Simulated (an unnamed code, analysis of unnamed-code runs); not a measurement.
## FeSO4 (Pnma): a line between two Fe sites for an added hole

Question: does an added hole stay on the Fe atom where it is started in FeSO4 (Pnma), and if so, how high is the barrier for a hop to another Fe site nearby? Model: a cell of 48 host atoms.

Main program and level: unnamed code; plane-wave PAW DFT, PBEsol+U; relaxation of all atoms of a supercell at fixed charge in a uniform background; PAW set soft_1.

### Step 1. The starting structure

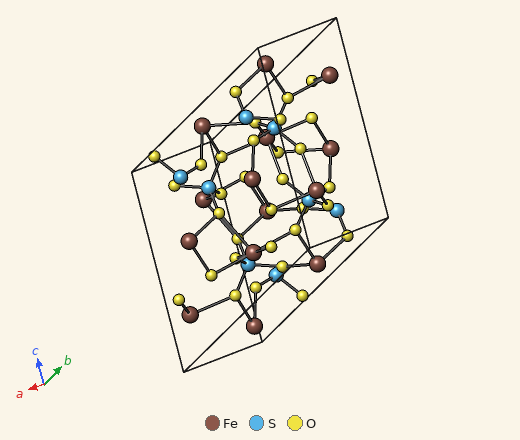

The starting structure, seen slightly off an axis (iron brown, sulfur blue, oxygen yellow). Some periodic images of atoms are drawn too.

The cell holds 48 atoms: 8 Fe, 8 S and 32 O. Its edges and angles: a = 8.316 Å, b = 9.992 Å, c = 11.064 Å, α = 46.2°, β = 60.1°, γ = 73.7°. It derives from FeSO4 (space group Pnma). Nearest the centre at fractional (0.250, 0.500, 0.750): O33 at 1.26 Å, O21 at 2.04 Å, S15 at 2.12 Å, O31 at 2.18 Å, S13 at 2.24 Å, O35 at 2.31 Å, O29 at 2.34 Å, Fe5 at 2.50 Å.

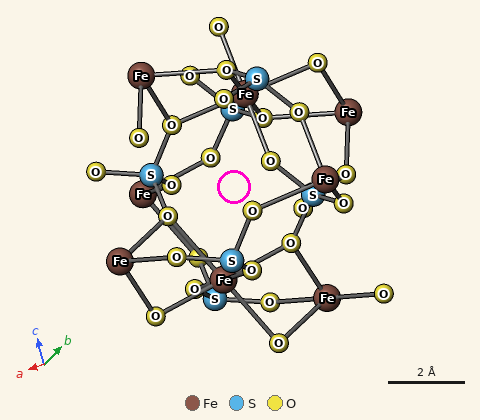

The atoms within 5 Å of the centre. A ring marks the centre wherever it is empty. Bonds to atoms that aren't drawn are left out.

Hubbard terms: Fe d 4.0 eV. They were chosen, not fitted, to curb self-interaction in the shells named, the trial site's among them. The two sites are Fe8 and Fe5. The cell's shortest repeat is 8.3 Å. The host's moments were started antiferromagnetic in the unit cell, high spin; both sites carry the same spin direction.

### Step 2. The cell without the carrier

The neutral cell is relaxed first, from small random displacements, so that bond lengths and moments with the carrier can be set beside those of a relaxed cell without it.

Input file neutral.relax/input.yaml:

```yaml
crystal:
  lattice:
    - [2.6e-07, 6.77286251, 4.82609094]
    - [8.74934011, 3.3e-07, 4.82609094]
    - [8.74934037, 6.77286284, 0.0]
  atoms:
    - { symbol: Fe, position: [0.25, 0.25, 0.25], spin: 4.0 }
    - { symbol: Fe, position: [0.75, 0.75, 0.75], spin: 4.0 }
    - { symbol: Fe, position: [0.25, 0.75, 0.25], spin: 4.0 }
    - { symbol: Fe, position: [0.75, 0.25, 0.75], spin: 4.0 }
    - { symbol: Fe, position: [0.0, 0.5, 0.0], spin: -4.0 }
    - { symbol: Fe, position: [0.5, 0.0, 0.5], spin: -4.0 }
    - { symbol: Fe, position: [0.0, 0.0, 0.0], spin: -4.0 }
    - { symbol: Fe, position: [0.5, 0.5, 0.5], spin: -4.0 }
    - { symbol: S, position: [0.225006, 0.297902, 0.524994] }
    - { symbol: S, position: [0.725006, 0.797902, 0.024994] }
    - { symbol: S, position: [0.297902, 0.725006, 0.952098] }
    - { symbol: S, position: [0.797902, 0.225006, 0.452098] }
    - { symbol: S, position: [0.274994, 0.202098, 0.975006] }
    - { symbol: S, position: [0.774994, 0.702098, 0.475006] }
    - { symbol: S, position: [0.202098, 0.774994, 0.547902] }
    - { symbol: S, position: [0.702098, 0.274994, 0.047902] }
    - { symbol: O, position: [0.05077, 0.179684, 0.69923] }
    - { symbol: O, position: [0.55077, 0.679684, 0.19923] }
    - { symbol: O, position: [0.179684, 0.55077, 0.070316] }
    - { symbol: O, position: [0.679684, 0.05077, 0.570316] }
    - { symbol: O, position: [0.44923, 0.320316, 0.80077] }
    - { symbol: O, position: [0.94923, 0.820316, 0.30077] }
    - { symbol: O, position: [0.320316, 0.94923, 0.429684] }
    - { symbol: O, position: [0.820316, 0.44923, 0.929684] }
    - { symbol: O, position: [0.315699, 0.21619, 0.434301] }
    - { symbol: O, position: [0.815699, 0.71619, 0.934301] }
    - { symbol: O, position: [0.21619, 0.815699, 0.03381] }
    - { symbol: O, position: [0.71619, 0.315699, 0.53381] }
    - { symbol: O, position: [0.184301, 0.28381, 0.065699] }
    - { symbol: O, position: [0.684301, 0.78381, 0.565699] }
    - { symbol: O, position: [0.28381, 0.684301, 0.46619] }
    - { symbol: O, position: [0.78381, 0.184301, 0.96619] }
    - { symbol: O, position: [0.197852, 0.640766, 0.734198] }
    - { symbol: O, position: [0.697852, 0.140766, 0.234198] }
    - { symbol: O, position: [0.140766, 0.197852, 0.927184] }
    - { symbol: O, position: [0.640766, 0.697852, 0.427184] }
    - { symbol: O, position: [0.484198, 0.677184, 0.947852] }
    - { symbol: O, position: [0.984198, 0.177184, 0.447852] }
    - { symbol: O, position: [0.177184, 0.484198, 0.390766] }
    - { symbol: O, position: [0.677184, 0.984198, 0.890766] }
    - { symbol: O, position: [0.302148, 0.859234, 0.765802] }
    - { symbol: O, position: [0.802148, 0.359234, 0.265802] }
    - { symbol: O, position: [0.359234, 0.302148, 0.572816] }
    - { symbol: O, position: [0.859234, 0.802148, 0.072816] }
    - { symbol: O, position: [0.015802, 0.822816, 0.552148] }
    - { symbol: O, position: [0.515802, 0.322816, 0.052148] }
    - { symbol: O, position: [0.322816, 0.015802, 0.109234] }
    - { symbol: O, position: [0.822816, 0.515802, 0.609234] }
basis:
  ecutwfc: 420
  xc_grid: 2
hamiltonian:
  xc: pbesol
  hubbard:
    sites: [{ species: Fe, l: d, u_eff: 4.0 }]
    projectors: ortho-atomic
  pseudopotentials: { kind: paw, paw: { folder: soft_1 }, xc_functional: pbe }
kpoints:
  mp_grid: { grid: [1, 1, 1] }
magnetization:
  spin_polarized: true
  initial_magnetization: 0
  spin_locking: { lock_magnetization: hard }
scf:
  occupations: { method: fermi_dirac, width: 0.01 }
  max_iter: 120
  lower_state_search: "off"
output:
  forces: true
relax:
  f_tol: 0.02
  max_steps: 70
  random_displacement: { amplitude: 0.04, seed: 1766 }
checkpoint:
  write: "../neutral.relax.run"
  compress: false
  write_wavefunctions: true
  write_every: 100000
```

On the command line:

```console
> dft run input.yaml --threads 8 --pin off --max-ram 18841MiB --backend cpu --events-out ev --progress --plain --runs-dir out
```

Numbers of over 12 decimals in the logs are rounded to 6 here.

The program printed:

```text
[... repeated set-up lines and file paths are left out, and long positions are rounded to six places ...]
Engine: dft, aarch64-unknown-linux-gnu
Pseudopotentials: kind: paw
Pseudopotential: Fe, paw, valence charge 16, recommended cutoff 420 eV (normal), soft_1/Fe.paw
Pseudopotential: S, paw, valence charge 6, recommended cutoff 420 eV (normal), soft_1/S.paw
Pseudopotential: O, paw, valence charge 6, recommended cutoff 420 eV (normal), soft_1/O.paw
Functional definition: PBEsol
  exchange = pbesol_x
  correlation = pbesol_c
Crystal: 48 atoms, lattice volume = 571.970 Å³
Basis set: ecut = 420 eV, 11187 PW (Γ), exchange–correlation on 120×144×150 points (8 copies of the dense FFT grid, shifted against one another)
Bands: 232, of which v1, the nominal top of the filled ones, is band 184 counted from 1 (183 counted from 0)
Symmetry: 1 space group operations
k-points: 1
Non-local potential: Fe, projectors of the file, l = 0: 3, l = 1: 2, l = 2: 3, l = 3: 1
Non-local potential: S, projectors of the file, l = 0: 2, l = 1: 2, l = 2: 1
Non-local potential: O, projectors of the file, l = 0: 2, l = 1: 2, l = 2: 1
PAW form: soft (Blöchl's): semilocal exchange-correlation on the pseudo side does not see the compensation charge
PAW frozen core: Fe, regenerated for the run's functional, and the local potential with it (the file was generated under x = pbe(κ = 0.804, μ = 0.219515), c = pbe(β = 0.066725))
PAW frozen core: S, regenerated for the run's functional, and the local potential with it (the file was generated under x = pbe(κ = 0.804, μ = 0.219515), c = pbe(β = 0.066725))
[...]
[... 1 atom left out ...]
  atom  31  O     -0.00461032     0.00006027     0.00123735
  [... 1 atom left out ...]
  atom  33  O      0.00012774    -0.00384531     0.00185526
  [... 1 atom left out ...]
  atom  35  O      0.00143400     0.00259986     0.00058493
  atom  36  O      0.00082459     0.00155176     0.00214538
  [... 12 atoms left out ...]
  max |Σ_I F_I| component: 2.71e-5 eV/Å
--- Band table (eV) ---
  k-point 0 ↑: bands = ["-82.2238", "-82.2233", "-82.2229", "-82.2229", [... 224 left out ...] "14.3780", "14.5789", "14.5874", "14.6647"]
  k-point 0 ↓: bands = ["-82.2233", "-82.2233", "-82.2232", "-82.2232", [... 224 left out ...] "14.3784", "14.5788", "14.5874", "14.6648"]
Occupation matrices written to <dir>
--- Relaxed structure (5 steps of the walk, 5 accepted, 0 SCFs on fresh bases) ---
  F+E_penalty+E_count = -60590.21796644 eV   max|allowed force component| = 5.170e-3 eV/Å
  atoms:
    - { symbol: Fe, position: [0.250365, 0.249700, 0.250277] }
    - { symbol: Fe, position: [0.750222, 0.749708, 0.750518] }
    [... 2 atoms left out ...]
    - { symbol: Fe, position: [0.000350, 0.499673, 0.000394] }
    [... 2 atoms left out ...]
    - { symbol: Fe, position: [0.500408, 0.499887, 0.500131] }
    [... 4 atoms left out ...]
    - { symbol: S, position: [0.275292, 0.201380, 0.975272] }
    [... 1 atom left out ...]
    - { symbol: S, position: [0.201885, 0.774540, 0.548903] }
    [... 5 atoms left out ...]
    - { symbol: O, position: [0.449290, 0.320020, 0.801265] }
    [... 7 atoms left out ...]
    - { symbol: O, position: [0.184258, 0.282253, 0.066434] }
    [... 1 atom left out ...]
    - { symbol: O, position: [0.282770, 0.683553, 0.467847] }
    [... 1 atom left out ...]
    - { symbol: O, position: [0.197727, 0.640591, 0.735158] }
    [... 1 atom left out ...]
    - { symbol: O, position: [0.141388, 0.197181, 0.927109] }
    - { symbol: O, position: [0.641264, 0.697105, 0.427391] }
    [... 12 atoms left out ...]
[key lines of the parts left out:]
SCF converged after 5 iterations
Magnetization: 0.0000 μB (184.0000 up, 184.0000 down)
Free energy (F): -60590.217966 eV
Fermi energy:    7.487562 (↑ 7.487499, ↓ 7.487625) eV
```

Run time: 27 s. Hardware: 8 threads of Arm Neoverse V2, shared host; peak memory 1.2 GiB; 3.4 min of CPU time.

The largest displacement from an ideal site is 0.012 Å.

### Step 3. The hole on the first site

The nearest neighbour or neighbours of the site start displaced and the site's starting moment is changed by the carrier's spin, since a carrier doesn't trap itself in the undistorted lattice.

Input file A.relax/input.yaml:

```yaml
crystal:
  lattice:
    - [2.6e-07, 6.77286251, 4.82609094]
    - [8.74934011, 3.3e-07, 4.82609094]
    - [8.74934037, 6.77286284, 0.0]
  atoms:
    - { symbol: Fe, position: [0.250365, 0.2497, 0.250277], spin: 4.0 }
    - { symbol: Fe, position: [0.750222, 0.749708, 0.750518], spin: 4.0 }
    - { symbol: Fe, position: [0.25009, 0.749736, 0.250475], spin: 4.0 }
    - { symbol: Fe, position: [0.750265, 0.249833, 0.750235], spin: 4.0 }
    - { symbol: Fe, position: [0.00035, 0.499673, 0.000394], spin: -4.0 }
    - { symbol: Fe, position: [0.500331, -0.000273, 0.500356], spin: -4.0 }
    - { symbol: Fe, position: [0.000365, -0.000111, 0.000168], spin: -4.0 }
    - { symbol: Fe, position: [0.500408, 0.499887, 0.500131], spin: -5.0 }
    - { symbol: S, position: [0.225488, 0.298182, 0.525122] }
    - { symbol: S, position: [0.72547, 0.798151, 0.025299] }
    - { symbol: S, position: [0.298665, 0.724806, 0.952] }
    - { symbol: S, position: [0.798699, 0.224824, 0.45188] }
    - { symbol: S, position: [0.275292, 0.20138, 0.975272] }
    - { symbol: S, position: [0.77521, 0.701388, 0.475466] }
    - { symbol: S, position: [0.201885, 0.77454, 0.548903] }
    - { symbol: S, position: [0.70189, 0.274666, 0.04868] }
    - { symbol: O, position: [0.051466, 0.179605, 0.699121] }
    - { symbol: O, position: [0.549188, 0.671709, 0.212481] }
    - { symbol: O, position: [0.180098, 0.550777, 0.070568] }
    - { symbol: O, position: [0.679972, 0.050822, 0.570658] }
    - { symbol: O, position: [0.451532, 0.327931, 0.788097] }
    - { symbol: O, position: [0.949214, 0.820016, 0.301446] }
    - { symbol: O, position: [0.320503, 0.948552, 0.43026] }
    - { symbol: O, position: [0.820426, 0.44865, 0.930247] }
    - { symbol: O, position: [0.31649, 0.217152, 0.434107] }
    - { symbol: O, position: [0.816453, 0.717062, 0.93435] }
    - { symbol: O, position: [0.217616, 0.815864, 0.032976] }
    - { symbol: O, position: [0.707828, 0.324624, 0.531091] }
    - { symbol: O, position: [0.184258, 0.282253, 0.066434] }
    - { symbol: O, position: [0.684223, 0.78234, 0.566553] }
    - { symbol: O, position: [0.292814, 0.67496, 0.469468] }
    - { symbol: O, position: [0.783025, 0.183793, 0.967505] }
    - { symbol: O, position: [0.197727, 0.640591, 0.735158] }
    - { symbol: O, position: [0.697519, 0.140625, 0.235025] }
    - { symbol: O, position: [0.141388, 0.197181, 0.927109] }
    - { symbol: O, position: [0.634421, 0.687372, 0.430838] }
    - { symbol: O, position: [0.484945, 0.676659, 0.947795] }
    - { symbol: O, position: [0.985026, 0.176655, 0.447512] }
    - { symbol: O, position: [0.177409, 0.4845, 0.391191] }
    - { symbol: O, position: [0.677437, 0.984459, 0.891318] }
    - { symbol: O, position: [0.303017, 0.858678, 0.765668] }
    - { symbol: O, position: [0.802888, 0.358592, 0.265622] }
    - { symbol: O, position: [0.366249, 0.312236, 0.569755] }
    - { symbol: O, position: [0.859357, 0.802435, 0.073437] }
    - { symbol: O, position: [0.015527, 0.822641, 0.553338] }
    - { symbol: O, position: [0.515607, 0.322802, 0.052896] }
    - { symbol: O, position: [0.323445, 0.015044, 0.109072] }
    - { symbol: O, position: [0.823387, 0.515064, 0.609272] }
total_charge: 1
basis:
  ecutwfc: 420
  xc_grid: 2
hamiltonian:
  xc: pbesol
  hubbard:
    sites: [{ species: Fe, l: d, u_eff: 4.0 }]
    projectors: ortho-atomic
  pseudopotentials: { kind: paw, paw: { folder: soft_1 }, xc_functional: pbe }
kpoints:
  mp_grid: { grid: [1, 1, 1] }
magnetization:
  spin_polarized: true
  initial_magnetization: -1
  spin_locking: { lock_magnetization: hard }
scf:
  occupations: { method: fermi_dirac, width: 0.01 }
  max_iter: 120
  lower_state_search: "off"
output:
  forces: true
relax:
  f_tol: 0.015
  max_steps: 70
  escape_saddle: false
checkpoint:
  write: "../A.relax.run"
  compress: false
  write_wavefunctions: true
  write_every: 100000
```

The program printed:

```text
[...]
Crystal: 48 atoms, lattice volume = 571.970 Å³
Basis set: ecut = 420 eV, 11187 PW (Γ), exchange–correlation on 120×144×150 points (8 copies of the dense FFT grid, shifted against one another)
Bands: 232, of which v1, the nominal top of the filled ones, is band 184 counted from 1 (183 counted from 0)
Symmetry: 1 space group operations
[...]
k-points: 1
[...]
Starting moments: Σ|m| = 33 μB on 8 of 48 sites
[...]
SCF iter   1: F=—  HF=-60682.294006 eV  |F-HF|=—  |Δ(HF+E_count)|=         —  Δρ=2.73e-1 (↑2.62e-1 ↓2.73e-1)  dr2=1.32e3  dr2_m=1.30e2  M=-1.000 μB ∫|m|=7.260 μB  β_m=0.30  ethr=3.10e-3  ⟨swp⟩=6.0  Hψ=1973  notcnv=0  defer=30
[...]
SCF iter  31: F=-60595.697649 eV  HF=-60595.697651 eV  |F-HF|=1.57e-6  |Δ(HF+E_count)|=   2.35e-5  Δρ=2.17e-5 (↑2.17e-5 ↓1.77e-5)  dr2=3.49e-6  dr2_m=5.77e-7  M=-1.000 μB ∫|m|=32.046 μB  ethr=1.42e-9  ⟨swp⟩=5.0  Hψ=1654  notcnv=0
SCF 1 converged in 31 iterations: F = -60595.697649 eV  dr2 = 3.49e-6
[...]
relax step   1: F+E_penalty+E_count = -60595.69764948 eV  Δ(F+E_penalty+E_count) = +0.000e0 eV  max|allowed force component| = 1.574e0 eV/Å  Δτ_max = 0.0000 Å  (31 SCF iters, dr2 threshold 5.63e-6 eV, accepted)
[...]
relax step   2: F+E_penalty+E_count = -60595.95715313 eV  Δ(F+E_penalty+E_count) = -2.595e-1 eV  max|allowed force component| = 1.010e0 eV/Å  Δτ_max = 0.0272 Å  (5 SCF iters, dr2 threshold 1.00e-4 eV, accepted)
relax step   3: F+E_penalty+E_count = -60596.11681213 eV  Δ(F+E_penalty+E_count) = -1.597e-1 eV  max|allowed force component| = 1.645e-1 eV/Å  Δτ_max = 0.0381 Å  (9 SCF iters, dr2 threshold 6.37e-5 eV, accepted)
relax step   4: F+E_penalty+E_count = -60596.12091079 eV  Δ(F+E_penalty+E_count) = -4.099e-3 eV  max|allowed force component| = 5.565e-2 eV/Å  Δτ_max = 0.0108 Å  (11 SCF iters, dr2 threshold 1.69e-6 eV, accepted)
relax step   5: F+E_penalty+E_count = -60596.12236230 eV  Δ(F+E_penalty+E_count) = -1.452e-3 eV  max|allowed force component| = 3.550e-2 eV/Å  Δτ_max = 0.0062 Å  (15 SCF iters, accepted)
relax step   6: F+E_penalty+E_count = -60596.12307148 eV  Δ(F+E_penalty+E_count) = -7.092e-4 eV  max|allowed force component| = 2.460e-2 eV/Å  Δτ_max = 0.0069 Å  (11 SCF iters, accepted)
relax step   7: F+E_penalty+E_count = -60596.12323034 eV  Δ(F+E_penalty+E_count) = -1.589e-4 eV  max|allowed force component| = 9.598e-3 eV/Å  Δτ_max = 0.0028 Å  (6 SCF iters, dr2 threshold 2.46e-7 eV, accepted)
[...]
SCF iter   5: F=-60596.123231 eV  HF=-60596.123231 eV  |F-HF|=1.46e-8  |Δ(HF+E_count)|=   3.13e-7  Δρ=3.05e-6 (↑3.05e-6 ↓2.56e-6)  dr2=8.36e-8  dr2_m=1.25e-8  M=-1.000 μB ∫|m|=32.068 μB  ethr=2.70e-11  ⟨swp⟩=3.0  Hψ=1592  notcnv=0
SCF 8 converged in 5 iterations: F = -60596.123231 eV  dr2 = 8.36e-8
relax step   8: F+E_penalty+E_count = -60596.12323120 eV  Δ(F+E_penalty+E_count) = -8.572e-7 eV  max|allowed force component| = 9.547e-3 eV/Å  Δτ_max = 0.0000 Å  (5 SCF iters, accepted)
NSCF: frozen V_eff on 1 k-points
[...]
SCF converged after 5 iterations
Magnetization: -1.0000 μB (183.0000 up, 184.0000 down)
Absolute magnetization: 32.0800 μB (∫|ρ↑−ρ↓|, with the PAW one-centre terms)
[...]
Per-site moments (μB) at R_I (Å): [(3.385244, 0.828391), (3.385248, 0.828393), (3.385269, 0.831136), [... 45 left out ...]
Free energy (F): -60596.123231 eV
[...]
Internal energy: -60596.123231 eV  (E = F + TS)
E sigma→0 (E₀):  -60596.123231 eV
Fermi energy:    6.180560 (↑ 6.180541, ↓ 7.470373) eV
[...]
--- Forces (eV/Å), atoms counted from 1 ---
  atom   1  Fe     0.00074710     0.00105679    -0.00089114
  atom   2  Fe    -0.00083125    -0.00111082     0.00085804
  [... 2 atoms left out ...]
  atom   5  Fe    -0.00009552    -0.00007098    -0.00008071
  [... 2 atoms left out ...]
  atom   8  Fe     0.00028516     0.00035507    -0.00024150
  [... 4 atoms left out ...]
  atom  13  S     -0.00697136     0.00129587     0.00697933
  [... 1 atom left out ...]
  atom  15  S     -0.00388033    -0.00270988    -0.00624040
  [... 5 atoms left out ...]
  atom  21  O      0.00692327    -0.00269499    -0.00683462
  [... 7 atoms left out ...]
  atom  29  O      0.00099331    -0.00065525     0.00021531
  [... 1 atom left out ...]
  atom  31  O      0.00086590     0.00447984     0.00044483
  [... 1 atom left out ...]
  atom  33  O     -0.00179480     0.00197326    -0.00405265
  [... 1 atom left out ...]
  atom  35  O     -0.00021746     0.00227930    -0.00305051
  atom  36  O     -0.00111989     0.00655461     0.00954719
  [... 12 atoms left out ...]
  max |Σ_I F_I| component: 9.02e-7 eV/Å
--- Band table (eV) ---
[...]
Occupation matrices written to <dir>
--- Relaxed structure (8 steps of the walk, 8 accepted, 0 SCFs on fresh bases) ---
  F+E_penalty+E_count = -60596.12323120 eV   max|allowed force component| = 9.547e-3 eV/Å
  atoms:
    - { symbol: Fe, position: [0.249777, 0.255293, 0.247876] }
    - { symbol: Fe, position: [0.750865, 0.744178, 0.752795] }
    [... 2 atoms left out ...]
    - { symbol: Fe, position: [0.000341, 0.499743, 0.000325] }
    [... 2 atoms left out ...]
    - { symbol: Fe, position: [0.500348, 0.499787, 0.500251] }
    [... 4 atoms left out ...]
    - { symbol: S, position: [0.272547, 0.206480, 0.969781] }
    [... 1 atom left out ...]
    - { symbol: S, position: [0.203792, 0.772988, 0.549328] }
    [... 5 atoms left out ...]
    - { symbol: O, position: [0.445973, 0.328480, 0.788890] }
    [... 7 atoms left out ...]
    - { symbol: O, position: [0.188025, 0.287180, 0.060261] }
    [... 1 atom left out ...]
    - { symbol: O, position: [0.288873, 0.677661, 0.469258] }
    [... 1 atom left out ...]
    - { symbol: O, position: [0.199834, 0.640128, 0.734770] }
    [... 1 atom left out ...]
    - { symbol: O, position: [0.136272, 0.201889, 0.924751] }
    - { symbol: O, position: [0.640644, 0.684297, 0.433257] }
    [... 12 atoms left out ...]
```

Elapsed: 37 s, on 8 threads; peak memory 1.2 GiB; 4.6 min of CPU time.

Relaxation path:

```csv
step,energy less that of the first step (eV),largest force component (eV/Å)
1,0.0000,1.5740
2,-0.2595,1.0099
3,-0.4192,0.1645
4,-0.4233,0.0556
5,-0.4247,0.0355
6,-0.4254,0.0246
7,-0.4256,0.0096
8,-0.4256,0.0095
```

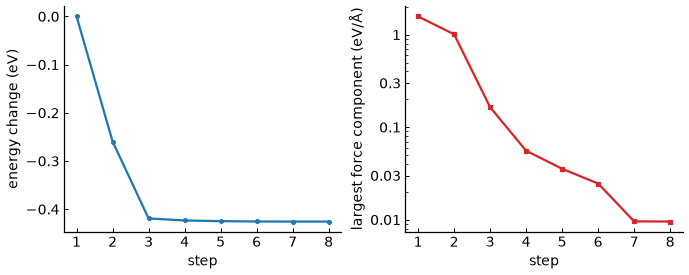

Energy and largest force along the relaxation.

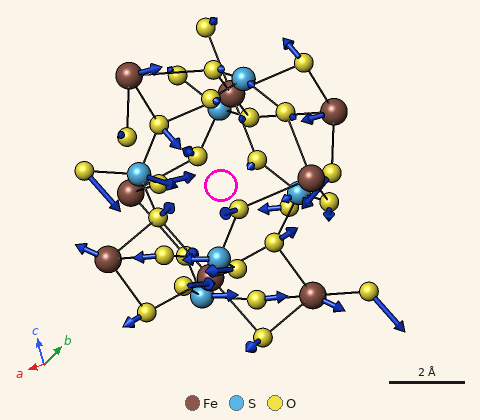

Displacements in the relaxation near the centre, exaggerated; the longest in the cell stands for 0.08 Å. A ring marks the centre wherever it is empty. Bonds to atoms that aren't drawn are left out.

The atoms that moved most (Å):

```csv
atom,dx,dy,dz,length
O40,0.031,0.046,-0.053,0.077
O47,-0.029,-0.046,0.052,0.075
O38,0.068,-0.009,0.020,0.072
O45,-0.068,0.008,-0.019,0.071
O36,-0.006,0.059,0.015,0.061
O43,0.005,-0.058,-0.016,0.061
S10,0.004,0.056,-0.012,0.057
S13,-0.003,-0.056,0.011,0.057
```

The moves above count from the input, in which the site's nearest neighbours were already displaced; the distances below compare with the cell without the carrier.

Distances from Fe8 without and with the hole:

```csv
atom,without (Å),with (Å)
O36,2.02,1.94
O43,2.02,1.94
O28,2.16,2.09
O31,2.16,2.09
O18,2.29,2.18
O21,2.29,2.18
```

The largest changes of the moments are -0.49 μB on Fe8, -0.06 μB on O36 and -0.06 μB on O43. The largest part sits on the chosen site.

(Continued in part 2 of 2.)

[Logs are printed without paths, hosts, clocks, repeated set-up lines and the standing remarks that a program may print on its own settings, such as how far it seeks lower states.]

[Hosts, paths, dates, database ids (printed as entryN), source tags and the programs' standing remarks are cut or masked in the printed files.]
